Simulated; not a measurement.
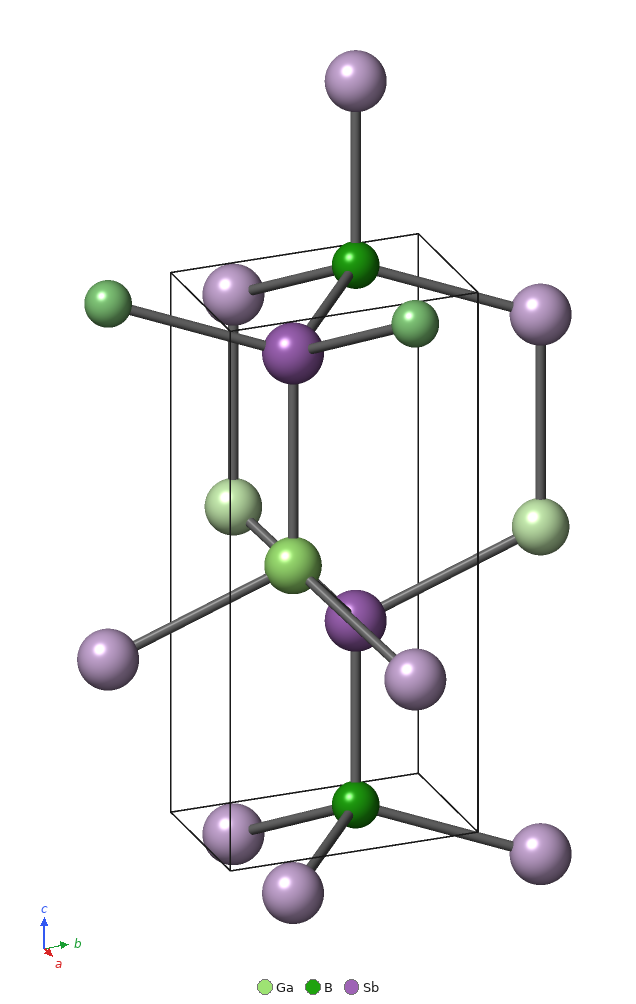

We look at a ball-and-stick model of the crystal slightly off an axis. The parallelepiped is the conventional unit cell. Atoms of adjacent cells appear where they bond to atoms in the box, in fainter colours. Cell: a = 4.02 Å, b = 4.02 Å, c = 6.78 Å, α = 90.00°, β = 90.00°, γ = 120.00°.

Starting structure: a structure type filled with these elements by a generator (whether the compound takes this form wasn't checked). Earlier steps of the study may have refined or changed the cell and positions. The program was used for an electronic-structure calculation on it.

Question: Characterise what is shown.

Answer: Chemical formula GaBSb$_{2}$. It is primitive hexagonal, space group P3m1 (No. 156). In the cell are 1 Ga, 1 B, 2 Sb, which makes 1 formula unit. Each Ga atom is coordinated by four Sb in a distorted tetrahedral arrangement at about 2.6 to 2.7 Å. Around each B lie four Sb in a tetrahedral arrangement at about 2.3 to 2.4 Å. Sb takes two kinds of site: 1c with three B and one Ga in a distorted tetrahedral arrangement (about 2.4 Å to B, 2.7 Å to Ga); 1b with three Ga and one B in a distorted tetrahedral arrangement (about 2.6 Å to Ga, 2.3 Å to B). The bonds build a three-dimensional framework.

Theory: DFT PBE, scalar-relativistic, plane waves, PAW. Numerical settings: plane-wave cutoff 420 eV, k-grid 12×12×8, Gaussian smearing of 0.1 eV, no spin polarisation.

Question: What is the band gap, if any?

Answer: A metal: bands cross the Fermi level.

Question: What does a Bader analysis give?

Answer: Ga +0.26 e; B -0.37 e; Sb -0.15 to +0.26 e.

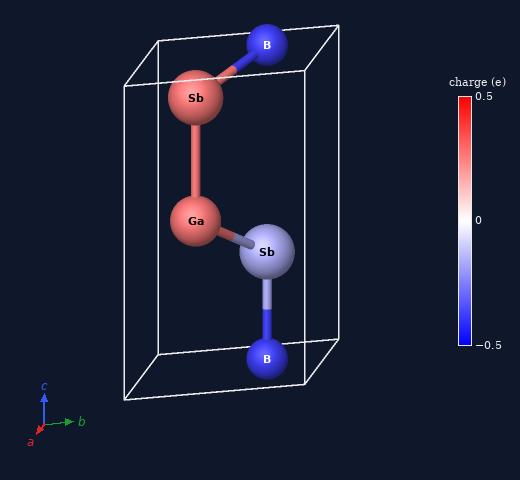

The atoms coloured by those charges. The run's cell of 4 atoms is drawn.

Question: Is this an equilibrium geometry for the method given?

Answer: Yes. All forces vanish to within 0.01 eV/Å. The pressure is 0.0 GPa, close to zero.

Run time: the PBE single point behind this (4 atoms in its input) took 1.8 min (wall time) on one thread of Intel Xeon Platinum 8488C (Sapphire Rapids), with a peak memory of 0.79 GiB. The command was `dft run input.yaml --threads 1 --pin off --max-ram 2560MiB --backend cpu --events-out ev --progress --plain --runs-dir out`. The host was shared with other jobs. The program was a development build.
